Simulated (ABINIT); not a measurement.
# Band structure of CdTe

CdTe in the cubic space group F4̄3m; a = 6.480 Å. The plot shows bands calculated in ABINIT with the PBE functional (a plane-wave cutoff of 1279 eV). Dots are the computed points. Zero is the top of the valence band.

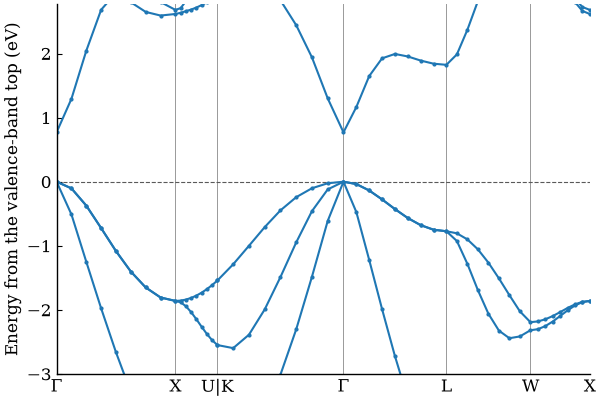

Both band edges lie at Γ on this path. The smallest gap on the path, 0.77 eV, is a vertical one to within 0.01 eV. The run leaves out spin–orbit coupling, which for Te splits and shifts bands noticeably.

| point | highest filled (eV) | lowest empty (eV) | difference (eV) |
| --- | --- | --- | --- |
| Γ | 0.00 | 0.77 | 0.77 |
| X | −1.86 | 2.62 | 4.48 |
| U | −1.54 | 2.91 | 4.45 |
| K | −1.54 | 2.91 | 4.45 |
| L | −0.77 | 1.82 | 2.60 |
| W | −2.19 | 4.26 | 6.45 |

Some of these levels lie outside the frame of the plot.

Measured cost of this study's runs, whether or not they are used above (ABINIT, PBE, CdTe, 2 atoms, cutoff 47 Ha), all on 8 MPI ranks of Arm Neoverse N1, shared host:

| run | k-mesh | wall time |
| --- | --- | --- |
| SCF | 6×6×6 | 38 s |
| bands | – | 52 s |

Each time is that of one step. Some steps read the files of earlier runs, which need not all be listed here.
